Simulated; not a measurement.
# Single-point calculation, with input and output: Cu

System: Cu (slab, 6 atoms in the cell).
Method: DFT, PBEsol, plane waves, PAW, no spin polarisation.

The structure derives from a Materials Project entry. Figures and captions count atoms from 1; the log counts them from 0 in places.

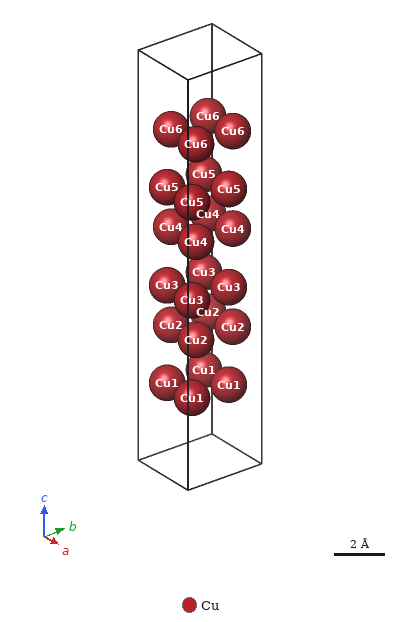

Fig. 1: The structure as given in the input (spheres-only view of the 2 × 2 repeat of the cell, with the vacuum cut short, seen slightly off an axis; atoms are numbered from 1 in the order of the input).

**The input**
```yaml
crystal:
  lattice:
    - [2.5205910253, 0.0, 0.0]
    - [-1.2602955127, 2.1828958605, 0.0]
    - [0.0, 0.0, 25.2913081671]
  atoms:
    - { symbol: Cu, position: [0.6666666667, 0.3333333333, 0.2965745769] }
    - { symbol: Cu, position: [0.3333333333, 0.6666666667, 0.3774460464] }
    - { symbol: Cu, position: [0.6666666667, 0.3333333333, 0.4590026332] }
    - { symbol: Cu, position: [0.3333333333, 0.6666666667, 0.5409973566] }
    - { symbol: Cu, position: [0.6666666667, 0.3333333333, 0.6225539518] }
    - { symbol: Cu, position: [0.3333333333, 0.6666666667, 0.703425435] }
basis:
  ecutwfc: 420
kpoints:
  mp_grid: { grid: [15, 15, 1] }
hamiltonian:
  xc: pbesol
scf:
  occupations: { method: gaussian, width: 0.005 }
output:
  forces: true
  eigenvalues: true
efield:
  axis: 3
  dipole_correction: true
  ramp_width: 0.04
```

Launched with:
```bash
dft run input.yaml --threads 1 --pin off --max-ram 2560MiB --backend cpu --events-out ev --progress --plain --runs-dir out
```

**The program's output**
```
Engine: dft, aarch64-unknown-linux-gnu
Pseudopotentials: kind: paw
Pseudopotential: Cu, paw, valence charge 19, recommended cutoff 420 eV (normal), Cu.paw
Functional definition: PBEsol
  exchange = pbesol_x
  correlation = pbesol_c
Crystal: 6 atoms, lattice volume = 139.158 Å³
Basis set: ecut = 420 eV, 2767 PW (Γ), exchange–correlation on 36×36×360 points (8 copies of the dense FFT grid, shifted against one another)
Bands: 69, of which v1, the nominal top of the filled ones, is band 57 counted from 1 (56 counted from 0)
Symmetry: 6 space group operations
k-points: 27 of 225 (time reversal used)
Non-local potential: Cu, projectors of the file, l = 0: 3, l = 1: 2, l = 2: 3, l = 3: 1
PAW form: soft (Blöchl's): semilocal exchange-correlation on the pseudo side does not see the compensation charge
PAW frozen core: Cu, regenerated for the run's functional, and the local potential with it (the file was generated under x = pbe(κ = 0.804, μ = 0.2195149727645171), c = pbe(β = 0.06672455060314922))
PAW one-centre angular grid: Cu, 590 points (default); XC on 64 Gauss nodes
Initial density: superposition of atomic densities (neutral atoms: chi_scale 0, normalization atom), corrected by the library's trained network
Initial wavefunctions: pseudopotential atomic-orbital guess
Functional: x = pbesol(κ = 0.804, μ = 0.12345679012345678), c = pbesol(β = 0.046)
SCF iter   1: F=—  HF=-39531.490494 eV  |F-HF|=—  |Δ(HF+E_count)|=         —  Δρ=1.58e-2  dr2=2.44e-1  ethr=1.77e-3  p=-0.000 e·Å  D=-6.44e-9 V/Å  ΔV_dip=0.00 eV  dr2_dipole=1.42e-7  V_vac-E_F(+/−)=4.81/4.81 eV  ⟨swp⟩=7.5  Hψ=7873  notcnv=0  defer=24
efield: sawtooth ramp at fractional position 0.9800 (placed from the atoms, in the widest stretch of the axis that holds none; the zero of the levels goes with the place), width 0.0400; the density the first Hamiltonian is built on has a dipole p = -0.000 e·Å; the dipole correction subtracts the counter field D = -6.44e-9 V/Å, which shifts the + side's vacuum level by +0.00 eV against the − side's; the planar-averaged density in the ramp window peaks in size at 6.9e-5 e/Å³
preconditioner: auto → LDOS  [insulator: Δε(μ)=0.071 eV  Ē_g=9.121 eV  σ=0.005 eV  W_gap=0.83  n_scr=20 (ndim 8)  ℏωp=25.6 eV  f_vac=0.481  D(μ)=7.54/eV (n_scr^D=78)  ε∞_Penn≈8.9  β→1.0]
SCF iter   2: F=—  HF=-39531.692178 eV  |F-HF|=—  |Δ(HF+E_count)|=   2.02e-1  Δρ=3.59e-2  dr2=9.39e-1  ethr=2.14e-4  p=0.000 e·Å  D=1.48e-5 V/Å  ΔV_dip=-0.00 eV  dr2_dipole=7.53e-8  V_vac-E_F(+/−)=5.16/5.16 eV  ⟨swp⟩=3.0  Hψ=4546  notcnv=0  defer=149  recentre
SCF iter   3: F=—  HF=-39531.452760 eV  |F-HF|=—  |Δ(HF+E_count)|=   2.39e-1  Δρ=4.08e-3  dr2=4.61e-2  ethr=2.14e-4  p=0.000 e·Å  D=6.12e-6 V/Å  ΔV_dip=-0.00 eV  dr2_dipole=3.53e-10  V_vac-E_F(+/−)=4.92/4.92 eV  ⟨swp⟩=3.0  Hψ=3840  notcnv=0  defer=149
SCF iter   4: F=—  HF=-39531.450110 eV  |F-HF|=—  |Δ(HF+E_count)|=   2.65e-3  Δρ=1.90e-3  dr2=1.93e-2  ethr=4.04e-5  p=0.000 e·Å  D=1.88e-6 V/Å  ΔV_dip=-0.00 eV  dr2_dipole=4.15e-10  V_vac-E_F(+/−)=4.98/4.98 eV  ⟨swp⟩=2.5  Hψ=2720  notcnv=0  defer=150
SCF iter   5: F=—  HF=-39531.450334 eV  |F-HF|=—  |Δ(HF+E_count)|=   2.24e-4  Δρ=1.89e-3  dr2=5.90e-3  ethr=1.69e-5  p=-0.000 e·Å  D=-1.73e-6 V/Å  ΔV_dip=0.00 eV  dr2_dipole=5.81e-9  V_vac-E_F(+/−)=5.07/5.07 eV  ⟨swp⟩=2.7  Hψ=2319  notcnv=0  defer=150
SCF iter   6: F=—  HF=-39531.449740 eV  |F-HF|=—  |Δ(HF+E_count)|=   5.94e-4  Δρ=8.42e-4  dr2=5.78e-3  ethr=5.18e-6  p=-0.000 e·Å  D=-1.67e-6 V/Å  ΔV_dip=0.00 eV  dr2_dipole=2.98e-13  V_vac-E_F(+/−)=5.02/5.02 eV  ⟨swp⟩=2.9  Hψ=2492  notcnv=0  defer=150
SCF iter   7: F=—  HF=-39531.449510 eV  |F-HF|=—  |Δ(HF+E_count)|=   2.30e-4  Δρ=5.11e-4  dr2=1.24e-3  ethr=5.07e-6  p=-0.000 e·Å  D=-4.49e-6 V/Å  ΔV_dip=0.00 eV  dr2_dipole=1.85e-11  V_vac-E_F(+/−)=5.06/5.06 eV  ⟨swp⟩=2.5  Hψ=1977  notcnv=0  defer=150
SCF iter   8: F=—  HF=-39531.449520 eV  |F-HF|=—  |Δ(HF+E_count)|=   1.01e-5  Δρ=2.94e-4  dr2=6.43e-4  ethr=1.09e-6  p=-0.000 e·Å  D=-4.20e-6 V/Å  ΔV_dip=0.00 eV  dr2_dipole=5.16e-10  V_vac-E_F(+/−)=5.05/5.05 eV  ⟨swp⟩=2.4  Hψ=2226  notcnv=0  defer=150
SCF iter   9: F=—  HF=-39531.449688 eV  |F-HF|=—  |Δ(HF+E_count)|=   1.68e-4  Δρ=5.63e-4  dr2=1.01e-3  ethr=5.64e-7  p=-0.000 e·Å  D=-1.94e-6 V/Å  ΔV_dip=0.00 eV  dr2_dipole=2.76e-9  V_vac-E_F(+/−)=5.02/5.02 eV  ⟨swp⟩=2.5  Hψ=2356  notcnv=0  defer=150
SCF iter  10: F=—  HF=-39531.449683 eV  |F-HF|=—  |Δ(HF+E_count)|=   5.30e-6  Δρ=3.06e-4  dr2=2.69e-4  ethr=5.64e-7  p=-0.000 e·Å  D=-1.48e-6 V/Å  ΔV_dip=0.00 eV  dr2_dipole=4.70e-10  V_vac-E_F(+/−)=5.03/5.03 eV  ⟨swp⟩=2.6  Hψ=2010  notcnv=0  defer=150
SCF iter  11: F=—  HF=-39531.449638 eV  |F-HF|=—  |Δ(HF+E_count)|=   4.53e-5  Δρ=2.88e-4  dr2=2.89e-4  ethr=2.36e-7  p=0.000 e·Å  D=6.08e-7 V/Å  ΔV_dip=-0.00 eV  dr2_dipole=6.88e-10  V_vac-E_F(+/−)=5.01/5.01 eV  ⟨swp⟩=2.4  Hψ=2276  notcnv=0  defer=150
SCF iter  12: F=—  HF=-39531.449629 eV  |F-HF|=—  |Δ(HF+E_count)|=   8.95e-6  Δρ=1.24e-4  dr2=3.38e-5  ethr=2.36e-7  p=0.000 e·Å  D=8.38e-7 V/Å  ΔV_dip=-0.00 eV  dr2_dipole=2.36e-10  V_vac-E_F(+/−)=5.01/5.01 eV  ⟨swp⟩=2.0  Hψ=1825  notcnv=0  defer=150
SCF iter  13: F=—  HF=-39531.449643 eV  |F-HF|=—  |Δ(HF+E_count)|=   1.41e-5  Δρ=5.26e-5  dr2=4.02e-6  ethr=2.96e-8  p=0.000 e·Å  D=1.43e-6 V/Å  ΔV_dip=-0.00 eV  dr2_dipole=4.28e-11  V_vac-E_F(+/−)=5.01/5.01 eV  ⟨swp⟩=2.4  Hψ=2475  notcnv=0  defer=150
SCF iter  14: F=—  HF=-39531.449653 eV  |F-HF|=—  |Δ(HF+E_count)|=   9.95e-6  Δρ=2.43e-5  dr2=7.02e-7  ethr=3.52e-9  p=0.000 e·Å  D=1.12e-6 V/Å  ΔV_dip=-0.00 eV  dr2_dipole=3.56e-11  V_vac-E_F(+/−)=5.02/5.02 eV  ⟨swp⟩=2.4  Hψ=2741  notcnv=0  defer=150
SCF iter  15: F=—  HF=-39531.449655 eV  |F-HF|=—  |Δ(HF+E_count)|=   1.95e-6  Δρ=2.17e-5  dr2=5.29e-7  ethr=6.16e-10  p=0.000 e·Å  D=9.44e-7 V/Å  ΔV_dip=-0.00 eV  dr2_dipole=8.03e-11  V_vac-E_F(+/−)=5.02/5.02 eV  ⟨swp⟩=2.4  Hψ=2714  notcnv=0  defer=150
SCF iter  16: F=—  HF=-39531.449655 eV  |F-HF|=—  |Δ(HF+E_count)|=   2.79e-7  Δρ=9.42e-6  dr2=1.01e-7  ethr=4.64e-10  p=0.000 e·Å  D=5.70e-7 V/Å  ΔV_dip=-0.00 eV  dr2_dipole=1.79e-12  V_vac-E_F(+/−)=5.02/5.02 eV  ⟨swp⟩=2.3  Hψ=2607  notcnv=0  defer=150
SCF iter  17: F=-39531.449655 eV  HF=-39531.449655 eV  |F-HF|=1.60e-7  |Δ(HF+E_count)|=   1.62e-7  Δρ=5.29e-6  dr2=3.86e-8  ethr=8.77e-11  p=0.000 e·Å  D=5.15e-7 V/Å  ΔV_dip=-0.00 eV  dr2_dipole=1.78e-10  V_vac-E_F(+/−)=5.02/5.02 eV  ⟨swp⟩=13.3  Hψ=9022  notcnv=0
SCF 1 converged in 17 iterations: F = -39531.449655 eV  dr2 = 3.86e-8
  greatest PAW one-centre occupation: 1.000 electrons in one spin orbital (limit 2), on the Cu atom at site 0 (counted from 0), in its partial waves of l = 0
```

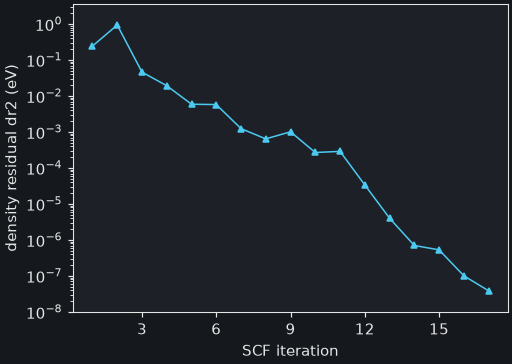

Fig. 2: Convergence of the self-consistent field: density residual dr2 against the SCF iteration. The residual comes down, with one marked jump up, by a factor of about 4, at step 2.

```
SCF converged after 17 iterations
Free energy (F): -39531.449655 eV
Harris-Foulkes:  -39531.449655 eV  (|F-HF|=1.60e-7)
Internal energy: -39531.449432 eV  (E = F + TS)
E sigma→0 (E₀):  -39531.449544 eV
Entropy (-TS):   -0.000223 eV (-0.037 meV/atom)
Fermi energy:    6.002716 eV
Dipole field:    D = -0.000021 V/Å  (p = -0.000016 e·Å, saw-weighted, corrected)
Work function:   Φ+ = 5.0187 eV   Φ− = 5.0182 eV
Levels:          The Fermi level and band energies are counted from a zero that moves with the ramp; work functions are not
--- Per-component energies (eV) ---
  E_band       = -3368.371679
  E_kinetic    = 1802.064437
  E_local      = -264203.857728  (includes V_loc(G=0)·N_el)
  E_nonlocal   = 2351.366832
  E_hartree    = 130036.453743
  E_xc         = -533.441320
  E_vxc        = -691.357157  (∫ρ·V_xc dr)
  E_paw        = -9759.645798  (= ΣΔE_a)
  E_vpaw       = -2699.579184  (= ΣTr[D̂ρ^β])
  E_aug_tail   = 0.001554  (compensation charges beyond the density's cutoff)
  E_efield     = 0.000000  (sawtooth field / dipole correction)
  E_vefield    = -0.000000  (∫n·V_field dr)
  E_ewald      = 100774.371635
  E_core_change = 1.237213  (= ΣΔE_core)
  E_smearing   = -0.000223  (= −TS)
  E_closure    = -0.000000  (closes the sum)
  Σ components = -39531.449655   (vs F -39531.449655, Δ=0.00e0)
--- Forces (eV/Å), atoms counted from 1 ---
  atom   1  Cu     0.00000000     0.00000000    -0.00658545
  atom   2  Cu     0.00000000     0.00000000     0.01094648
  atom   3  Cu    -0.00000000    -0.00000000    -0.01332522
  atom   4  Cu    -0.00000000     0.00000000     0.01332637
  atom   5  Cu     0.00000000     0.00000000    -0.01094497
  atom   6  Cu    -0.00000000    -0.00000000     0.00658505
  max |Σ_I F_I| component: 2.25e-6 eV/Å
--- Band table (eV; the first three rows and the last of 27) ---
  k-point 0: bands = ["-106.3306", "-106.3227", "-106.2836", "-106.2835", "-105.9928", "-105.9928", "-63.8816", "-63.8379", "-63.8068", "-63.8068", "-63.7980", "-63.7980", "-63.7920", "-63.7749", "-63.7593", "-63.7593", "-63.7592", "-63.7592", "-63.4948", "-63.4948", "-63.4948", "-63.4948", "-63.4612", "-63.4612", "-3.5005", "-2.8420", "-1.8053", "-0.5870", "0.3707", "0.6709", "2.7397", "2.7421", "2.9078", "2.9078", "2.9200", "2.9200", "2.9366", "3.0056", "3.0056", "3.0654", "3.0931", "3.0931", "3.3045", "3.3045", "3.3051", "3.3051", "3.5583", "3.6311", "3.6311", "3.8597", "3.8597", "4.0804", "4.0804", "4.2319", "4.2319", "4.4092", "4.4092", "4.4096", "4.4096", "5.1289", "5.5777", "10.4630", "10.6438", "11.6761", "11.8738", "13.6957", "14.0105", "16.3665", "16.7525"]
  k-point 1: bands = ["-106.3300", "-106.3223", "-106.2831", "-106.2830", "-105.9923", "-105.9923", "-63.8803", "-63.8380", "-63.8101", "-63.8080", "-63.8040", "-63.7989", "-63.7900", "-63.7758", "-63.7634", "-63.7629", "-63.7604", "-63.7603", "-63.4989", "-63.4989", "-63.4958", "-63.4958", "-63.4607", "-63.4607", "-3.3530", "-2.6979", "-1.6671", "-0.4574", "0.4871", "0.7681", "2.6809", "2.7067", "2.8113", "2.8683", "2.9576", "2.9591", "2.9682", "2.9807", "3.0115", "3.0561", "3.1119", "3.1406", "3.2224", "3.2818", "3.3419", "3.3541", "3.4255", "3.6124", "3.6142", "3.8463", "3.8491", "4.0719", "4.0954", "4.2048", "4.2328", "4.2339", "4.4115", "4.4133", "4.4728", "5.4847", "6.0035", "10.5604", "10.7806", "11.7937", "12.0042", "13.8322", "14.1282", "16.5019", "16.8763"]
  k-point 2: bands = ["-106.3283", "-106.3211", "-106.2817", "-106.2816", "-105.9910", "-105.9909", "-63.8766", "-63.8400", "-63.8186", "-63.8166", "-63.8114", "-63.8016", "-63.7882", "-63.7807", "-63.7750", "-63.7706", "-63.7633", "-63.7632", "-63.5108", "-63.5107", "-63.4988", "-63.4988", "-63.4595", "-63.4595", "-2.9175", "-2.2740", "-1.2649", "-0.0877", "0.8123", "1.0345", "2.5184", "2.5554", "2.6694", "2.7704", "2.7948", "2.9197", "2.9319", "3.0522", "3.0932", "3.1000", "3.1396", "3.2015", "3.2467", "3.2690", "3.2968", "3.4150", "3.4815", "3.5545", "3.6216", "3.7428", "3.8274", "3.9098", "4.0525", "4.0546", "4.2349", "4.3339", "4.4155", "4.4248", "4.9255", "6.1493", "6.8874", "10.8512", "11.1911", "12.1594", "12.3957", "14.2412", "14.4843", "16.9065", "17.2462"]
  k-point 26: bands = ["-106.3135", "-106.3135", "-106.2711", "-106.2711", "-105.9801", "-105.9801", "-63.8804", "-63.8799", "-63.8799", "-63.8639", "-63.8420", "-63.8419", "-63.8271", "-63.8263", "-63.8073", "-63.8073", "-63.7856", "-63.7856", "-63.5630", "-63.5630", "-63.5620", "-63.5620", "-63.4503", "-63.4503", "1.7489", "1.8468", "1.8468", "1.9184", "1.9475", "1.9475", "2.0597", "2.0993", "2.1233", "2.2625", "2.2625", "2.6707", "2.6707", "2.7972", "2.7972", "3.1967", "3.1968", "3.2684", "3.2684", "3.4097", "3.4759", "3.6877", "4.0241", "4.2244", "4.2244", "4.2258", "4.3331", "4.3331", "4.3618", "4.3619", "9.3474", "9.6382", "9.6382", "9.9287", "9.9287", "10.0699", "10.6597", "10.6597", "11.1226", "12.4199", "13.3518", "13.3518", "13.9099", "14.4147", "14.4147"]
```

**Key numbers**

| quantity | value |
| --- | --- |
| outcome | converged |
| electrons treated | 114 |
| free energy | −39531.4497 eV |
| Fermi energy | 6.003 eV |
| gap on the k-point mesh | none (metallic) |
| largest force (length of the vector) | 0.013 eV/Å |
| hardware | 1 thread of Arm Neoverse V1, 24 GiB of memory available, shared host |
| wall time | 44 s |
| peak memory | 0.45 GiB |

**Remarks**

Settings chosen away from the usual ones: scf.occupations.width set to 0.005 (from 0.1).
